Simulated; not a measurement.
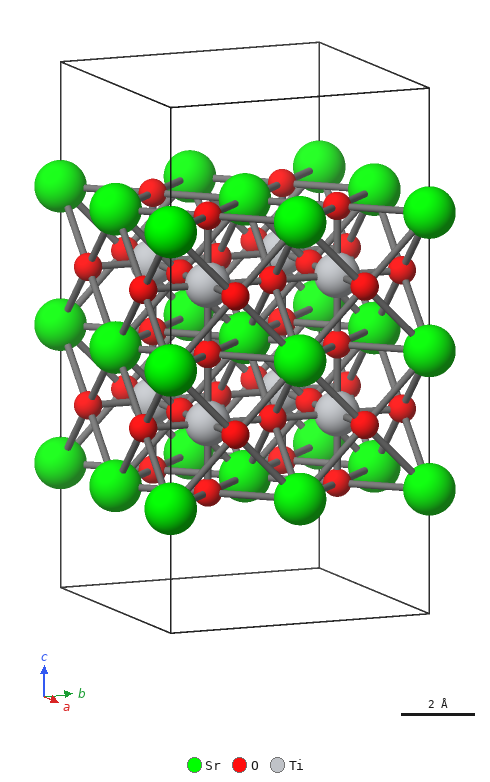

*The structure as given in the input (ball-and-stick view of the 2 × 2 repeat of the cell, with the vacuum cut short, seen slightly off an axis).*

Single-point calculation, with input and output: Sr3Ti2O7

Sr3Ti2O7 (slab, 12 atoms in the cell), computed with DFT, PBEsol, plane waves, PAW, no spin polarisation.

The structure derives from an entry of the Crystallography Open Database. Figures and captions count atoms from 1; the log counts them from 0 in places.

## The input
```yaml
crystal:
  lattice:
    - [3.8911201355, 0.0, 0.0]
    - [0.0, 3.8911201355, 0.0]
    - [0.0, 0.0, 22.7822402711]
  atoms:
    - { symbol: Sr, position: [0.0, 0.0, 0.3292037969] }
    - { symbol: O, position: [0.5, 0.5, 0.3292037969] }
    - { symbol: Ti, position: [0.5, 0.5, 0.4146018985] }
    - { symbol: O, position: [0.0, 0.5, 0.4146018985] }
    - { symbol: O, position: [0.5, 0.0, 0.4146018985] }
    - { symbol: Sr, position: [0.0, 0.0, 0.5] }
    - { symbol: O, position: [0.5, 0.5, 0.5] }
    - { symbol: Ti, position: [0.5, 0.5, 0.5853981015] }
    - { symbol: O, position: [0.0, 0.5, 0.5853981015] }
    - { symbol: O, position: [0.5, 0.0, 0.5853981015] }
    - { symbol: Sr, position: [0.0, 0.0, 0.6707962031] }
    - { symbol: O, position: [0.5, 0.5, 0.6707962031] }
basis:
  ecutwfc: 420
  xc_grid: 2
kpoints:
  mp_grid: { grid: [7, 7, 1] }
hamiltonian:
  xc: pbesol
scf:
  occupations: { method: gaussian, width: 0.05 }
output:
  forces: true
  eigenvalues: true
  stress: true
efield:
  axis: 3
  dipole_correction: true
  ramp_width: 0.04
```

Machine: 1 thread of AMD EPYC (Zen 3), 32 GiB of memory available, shared host.

Launched with:
```bash
dft run input.yaml --threads 1 --pin off --max-ram 2560MiB --backend cpu --events-out ev --progress --plain --runs-dir out
```

## What the program printed
```
Engine: dft, x86_64-unknown-linux-gnu
Pseudopotentials: kind: paw
Pseudopotential: Sr, paw, valence charge 10, recommended cutoff 420 eV (normal), Sr.paw
Pseudopotential: O, paw, valence charge 6, recommended cutoff 420 eV (normal), O.paw
Pseudopotential: Ti, paw, valence charge 12, recommended cutoff 420 eV (normal), Ti.paw
Functional definition: PBEsol
  exchange = pbesol_x
  correlation = pbesol_c
Crystal: 12 atoms, lattice volume = 344.942 Å³
Basis set: ecut = 420 eV, 6797 PW (Γ), exchange–correlation on 54×54×320 points (8 copies of the dense FFT grid, shifted against one another)
Bands: 60, of which v1, the nominal top of the filled ones, is band 48 counted from 1 (47 counted from 0)
Symmetry: 8 space group operations
k-points: 10 of 49
Non-local potential: Sr, projectors of the file, l = 0: 3, l = 1: 2, l = 2: 2
Non-local potential: O, projectors of the file, l = 0: 2, l = 1: 2, l = 2: 1
Non-local potential: Ti, projectors of the file, l = 0: 3, l = 1: 2, l = 2: 3, l = 3: 1
PAW form: soft (Blöchl's): semilocal exchange-correlation on the pseudo side does not see the compensation charge
PAW frozen core: Sr, regenerated for the run's functional, and the local potential with it (the file was generated under x = pbe(κ = 0.804, μ = 0.2195149727645171), c = pbe(β = 0.06672455060314922))
PAW frozen core: O, regenerated for the run's functional, and the local potential with it (the file was generated under x = pbe(κ = 0.804, μ = 0.2195149727645171), c = pbe(β = 0.06672455060314922))
PAW frozen core: Ti, regenerated for the run's functional, and the local potential with it (the file was generated under x = pbe(κ = 0.804, μ = 0.2195149727645171), c = pbe(β = 0.06672455060314922))
PAW one-centre angular grid: Sr, 110 points (default); XC on 64 Gauss nodes
PAW one-centre angular grid: O, 110 points (default); XC on 64 Gauss nodes
PAW one-centre angular grid: Ti, 590 points (default); XC on 64 Gauss nodes
Initial density: superposition of atomic densities (neutral atoms: chi_scale 0, normalization atom), corrected by the library's trained network
Initial wavefunctions: pseudopotential atomic-orbital guess
Functional: x = pbesol(κ = 0.804, μ = 0.12345679012345678), c = pbesol(β = 0.046)
SCF iter   1: F=—  HF=-19369.222834 eV  |F-HF|=—  |Δ(HF+E_count)|=         —  Δρ=1.03e-2  dr2=3.15e-1  ethr=1.77e-3  p=0.000 e·Å  D=8.88e-14 V/Å  ΔV_dip=-0.00 eV  dr2_dipole=1.31e-9  V_vac-E_F(+/−)=2.21/2.21 eV  ⟨swp⟩=11.3  Hψ=3257  notcnv=0  defer=1
efield: sawtooth ramp at fractional position 0.9800 (placed from the atoms, in the widest stretch of the axis that holds none; the zero of the levels goes with the place), width 0.0400; the density the first Hamiltonian is built on has a dipole p = 0.000 e·Å; the dipole correction subtracts the counter field D = 8.88e-14 V/Å, which shifts the + side's vacuum level by -0.00 eV against the − side's; the planar-averaged density in the ramp window peaks in size at 3.8e-5 e/Å³
preconditioner: auto → Resta (q_TF=auto, 2.205 Å⁻¹)  ε∞=3.1  [insulator: Δε(μ)=1.858 eV  Ē_g=11.962 eV  σ=0.050 eV  W_gap=1.00  n_scr=58 (ndim 8)  ℏωp=17.2 eV  f_vac=0.527  D(μ)=0.00/eV (n_scr^D=0)  ε∞_Penn≈3.1  vacuum switching on, ρ_ref=1.0e-2 e/Å³]
SCF iter   2: F=—  HF=-19369.180807 eV  |F-HF|=—  |Δ(HF+E_count)|=   4.20e-2  Δρ=5.96e-3  dr2=1.18e-1  ethr=3.28e-4  p=0.000 e·Å  D=5.66e-6 V/Å  ΔV_dip=-0.00 eV  dr2_dipole=1.05e-9  V_vac-E_F(+/−)=2.27/2.27 eV  ⟨swp⟩=2.9  Hψ=1202  notcnv=0  defer=38
SCF iter   3: F=—  HF=-19369.158617 eV  |F-HF|=—  |Δ(HF+E_count)|=   2.22e-2  Δρ=1.04e-3  dr2=4.25e-3  ethr=1.23e-4  p=0.000 e·Å  D=2.27e-6 V/Å  ΔV_dip=-0.00 eV  dr2_dipole=2.37e-10  V_vac-E_F(+/−)=2.20/2.20 eV  ⟨swp⟩=2.7  Hψ=892  notcnv=0  defer=38
SCF iter   4: F=—  HF=-19369.159105 eV  |F-HF|=—  |Δ(HF+E_count)|=   4.88e-4  Δρ=4.15e-4  dr2=7.24e-4  ethr=4.43e-6  p=-0.000 e·Å  D=-8.73e-7 V/Å  ΔV_dip=0.00 eV  dr2_dipole=8.48e-12  V_vac-E_F(+/−)=2.12/2.12 eV  ⟨swp⟩=2.0  Hψ=890  notcnv=0  defer=38
SCF iter   5: F=—  HF=-19369.159487 eV  |F-HF|=—  |Δ(HF+E_count)|=   3.82e-4  Δρ=4.13e-4  dr2=6.33e-4  ethr=7.54e-7  p=0.000 e·Å  D=9.95e-7 V/Å  ΔV_dip=-0.00 eV  dr2_dipole=4.82e-11  V_vac-E_F(+/−)=2.06/2.06 eV  ⟨swp⟩=2.0  Hψ=926  notcnv=0  defer=38
SCF iter   6: F=—  HF=-19369.159403 eV  |F-HF|=—  |Δ(HF+E_count)|=   8.44e-5  Δρ=5.54e-5  dr2=1.60e-5  ethr=6.59e-7  p=0.000 e·Å  D=1.19e-7 V/Å  ΔV_dip=-0.00 eV  dr2_dipole=2.03e-12  V_vac-E_F(+/−)=2.04/2.04 eV  ⟨swp⟩=2.0  Hψ=802  notcnv=0  defer=38
SCF iter   7: F=—  HF=-19369.158603 eV  |F-HF|=—  |Δ(HF+E_count)|=   8.00e-4  Δρ=3.07e-5  dr2=3.69e-6  ethr=1.66e-8  p=-0.000 e·Å  D=-9.60e-7 V/Å  ΔV_dip=0.00 eV  dr2_dipole=2.51e-11  V_vac-E_F(+/−)=2.04/2.04 eV  ⟨swp⟩=2.0  Hψ=1037  notcnv=0  defer=38
SCF iter   8: F=—  HF=-19369.158605 eV  |F-HF|=—  |Δ(HF+E_count)|=   1.56e-6  Δρ=2.26e-5  dr2=1.64e-6  ethr=3.84e-9  p=0.000 e·Å  D=1.39e-7 V/Å  ΔV_dip=-0.00 eV  dr2_dipole=4.25e-13  V_vac-E_F(+/−)=2.04/2.04 eV  ⟨swp⟩=2.0  Hψ=931  notcnv=0  defer=38
SCF iter   9: F=-19369.158604 eV  HF=-19369.158604 eV  |F-HF|=1.69e-8  |Δ(HF+E_count)|=   4.44e-8  Δρ=4.50e-6  dr2=6.85e-8  ethr=1.04e-10  p=0.000 e·Å  D=1.55e-7 V/Å  ΔV_dip=-0.00 eV  dr2_dipole=7.66e-13  V_vac-E_F(+/−)=2.03/2.03 eV  ⟨swp⟩=15.2  Hψ=3607  notcnv=0
SCF 1 converged in 9 iterations: F = -19369.158604 eV  dr2 = 6.85e-8
  greatest PAW one-centre occupation: 0.999 electrons in one spin orbital (limit 2), on the Ti atom at site 7 (counted from 0), in its partial waves of l = 0
SCF converged after 9 iterations
Free energy (F): -19369.158604 eV
Harris-Foulkes:  -19369.158604 eV  (|F-HF|=1.69e-8)
Internal energy: -19369.158604 eV  (E = F + TS)
E sigma→0 (E₀):  -19369.158604 eV
Fermi energy:    3.560180 eV
Dipole field:    D = -0.000001 V/Å  (p = -0.000001 e·Å, saw-weighted, corrected)
Work function:   Φ+ = 2.0349 eV   Φ− = 2.0349 eV
Levels:          The Fermi level and band energies are counted from a zero that moves with the ramp; work functions are not
--- Per-component energies (eV) ---
  E_band       = -1152.249099
  E_kinetic    = 2505.602038
  E_local      = -79814.965759  (includes V_loc(G=0)·N_el)
  E_nonlocal   = 953.580612
  E_hartree    = 38650.201319
  E_xc         = -1225.175427
  E_vxc        = -1391.110063  (∫ρ·V_xc dr)
  E_paw        = -11038.192918  (= ΣΔE_a)
  E_vpaw       = -705.784595  (= ΣTr[D̂ρ^β])
  E_aug_tail   = 0.017427  (compensation charges beyond the density's cutoff)
  E_efield     = 0.000000  (sawtooth field / dipole correction)
  E_vefield    = 0.000000  (∫n·V_field dr)
  E_ewald      = 30598.845276
  E_core_change = 0.928826  (= ΣΔE_core)
  E_smearing   = -0.000000  (= −TS)
  E_closure    = 0.000000  (closes the sum)
  Σ components = -19369.158604   (vs F -19369.158604, Δ=0.00e0)
--- Forces (eV/Å), atoms counted from 1 ---
  atom   1  Sr    -0.00000000     0.00000000     1.52869604
  atom   2  O     -0.00000000     0.00000000    -0.85850075
  atom   3  Ti     0.00000000     0.00000000    -0.75208143
  atom   4  O     -0.00000000     0.00000000    -0.05679241
  atom   5  O      0.00000000     0.00000000    -0.05679241
  atom   6  Sr    -0.00000000     0.00000000    -0.00000079
  atom   7  O      0.00000000     0.00000000    -0.00000006
  atom   8  Ti     0.00000000     0.00000000     0.75207753
  atom   9  O     -0.00000000     0.00000000     0.05679397
  atom  10  O      0.00000000     0.00000000     0.05679397
  atom  11  Sr    -0.00000000     0.00000000    -1.52869718
  atom  12  O     -0.00000000     0.00000000     0.85850486
  max |Σ_I F_I| component: 1.37e-6 eV/Å
--- Stress (GPa, compression-positive) ---
       -2.550640       0.000000      -0.000000
        0.000000      -2.550640       0.000000
       -0.000000       0.000000      -0.859251
  P = ⅓ Tr σ = -1.9868 GPa (-19.868 kbar)
--- Band table (eV; the first three rows and the last of 10) ---
  k-point 0: bands = ["-53.2910", "-53.2903", "-31.0466", "-31.0466", "-29.9034", "-29.7003", "-29.7003", "-29.6986", "-29.6986", "-29.6606", "-29.6601", "-14.9710", "-14.8304", "-13.7195", "-13.6984", "-13.6200", "-13.0299", "-12.9157", "-12.9157", "-12.9155", "-12.9155", "-12.8972", "-12.8967", "-12.8085", "-11.8759", "-11.8759", "-11.5478", "-1.0142", "-0.2276", "-0.2276", "-0.1974", "-0.1974", "-0.0265", "0.2532", "0.6627", "0.6627", "0.7493", "1.0260", "1.1553", "1.3601", "1.3601", "1.5843", "1.5843", "1.9806", "2.0454", "2.0454", "2.3193", "2.3193", "4.6212", "4.6527", "4.7116", "4.8017", "5.2397", "5.2397", "5.9014", "6.2013", "6.2013", "6.8658", "7.0444", "7.2008"]
  k-point 1: bands = ["-53.2907", "-53.2900", "-31.0430", "-31.0429", "-29.9004", "-29.7129", "-29.7115", "-29.6996", "-29.6979", "-29.6622", "-29.6600", "-14.8747", "-14.7854", "-13.7720", "-13.7148", "-13.6365", "-13.3154", "-13.2757", "-12.9757", "-12.9072", "-12.9070", "-12.8558", "-12.4967", "-12.4668", "-11.8653", "-11.7599", "-11.5752", "-1.0422", "-0.6299", "-0.4129", "-0.3226", "-0.2288", "-0.2061", "0.1283", "0.3223", "0.5515", "0.6784", "1.0108", "1.1624", "1.3037", "1.3211", "1.4672", "1.6213", "1.6420", "1.8044", "1.8588", "2.2074", "2.2101", "4.8397", "4.9380", "5.0648", "5.1202", "5.2721", "5.4224", "6.0840", "6.2132", "6.2275", "7.0641", "7.3796", "7.5486"]
  k-point 2: bands = ["-53.2901", "-53.2894", "-31.0348", "-31.0347", "-29.8978", "-29.7449", "-29.7252", "-29.6982", "-29.6965", "-29.6730", "-29.6598", "-14.7521", "-14.6559", "-13.8658", "-13.8494", "-13.6760", "-13.4911", "-13.4429", "-12.9553", "-12.8879", "-12.8876", "-12.8445", "-12.1522", "-12.1209", "-11.8412", "-11.6242", "-11.5456", "-1.3157", "-1.1939", "-1.0168", "-0.8816", "-0.3563", "-0.2244", "-0.2157", "0.2830", "0.3059", "0.3634", "0.7345", "0.7927", "0.8356", "0.9729", "1.0324", "1.2220", "1.5876", "1.6986", "2.0366", "2.1984", "2.2318", "5.3175", "5.3737", "5.4303", "5.8974", "5.9325", "5.9901", "6.2447", "6.4076", "6.6996", "7.6181", "7.6405", "7.8677"]
  k-point 9: bands = ["-53.2883", "-53.2876", "-31.0088", "-31.0088", "-29.8354", "-29.7714", "-29.7692", "-29.7691", "-29.7598", "-29.6947", "-29.6564", "-14.0535", "-13.8721", "-13.8432", "-13.7250", "-13.6087", "-13.2411", "-13.2262", "-13.0943", "-12.9852", "-12.9376", "-12.7579", "-12.6155", "-12.5895", "-11.9525", "-11.7529", "-11.7156", "-1.8707", "-1.7861", "-1.7662", "-1.4607", "-1.4496", "-1.3921", "-0.9883", "-0.9228", "-0.8628", "-0.5331", "-0.5146", "0.8656", "1.2808", "1.3765", "1.4563", "1.9085", "1.9306", "2.3754", "2.3910", "2.4785", "2.4975", "6.6528", "6.6790", "6.9221", "6.9660", "6.9676", "7.0658", "7.4115", "7.5063", "7.7751", "7.9452", "8.4464", "8.4850"]
```

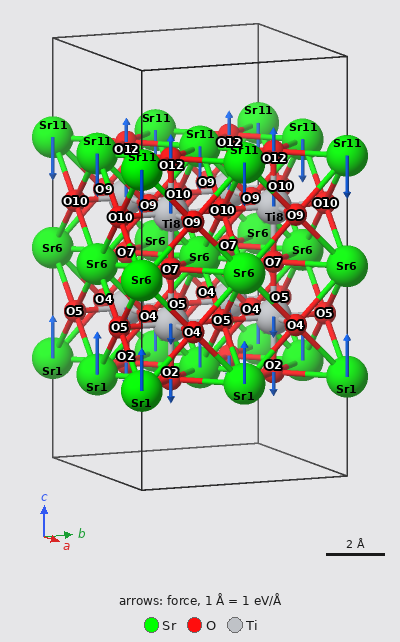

*Forces on the atoms as blue arrows (ball-and-stick view of the 2 × 2 repeat of the cell, with the vacuum cut short, seen slightly off an axis; atoms are numbered from 1 in the order of the input); the smallest are left out.*

The largest act on Sr1, Sr11 (1.53 eV/Å); O2, O12 (0.86 eV/Å); Ti3, Ti8 (0.75 eV/Å). The geometry is not a stationary point of this energy.

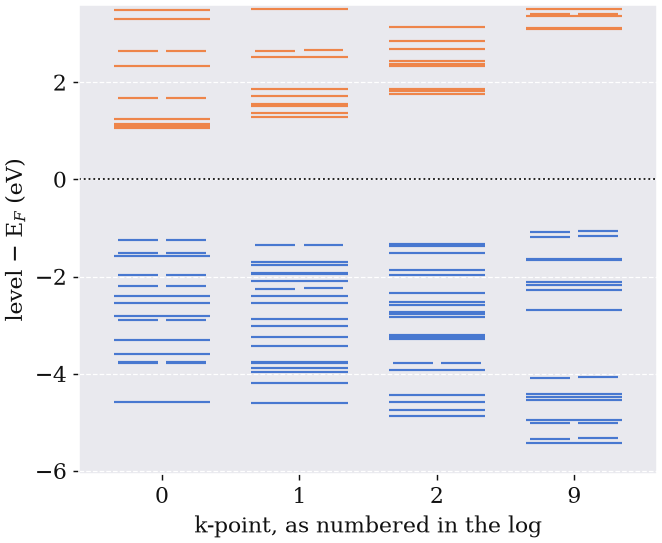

*Kohn–Sham levels near the Fermi level (dotted) at the few k-points that the log prints; levels within 0.02 eV of each other stand side by side.*

Among these points the highest filled and lowest empty levels are 2.12 eV apart, which is the gap on the mesh.

## Summary

```tsv
quantity	value
outcome	converged
electrons treated	96
free energy	−19369.1586 eV
Fermi energy	3.560 eV
gap on the k-point mesh	2.12 eV
largest force (length of the vector)	1.529 eV/Å
wall time	31 s
peak memory	0.61 GiB
```

Settings chosen away from the usual ones: basis.xc_grid set to 2.
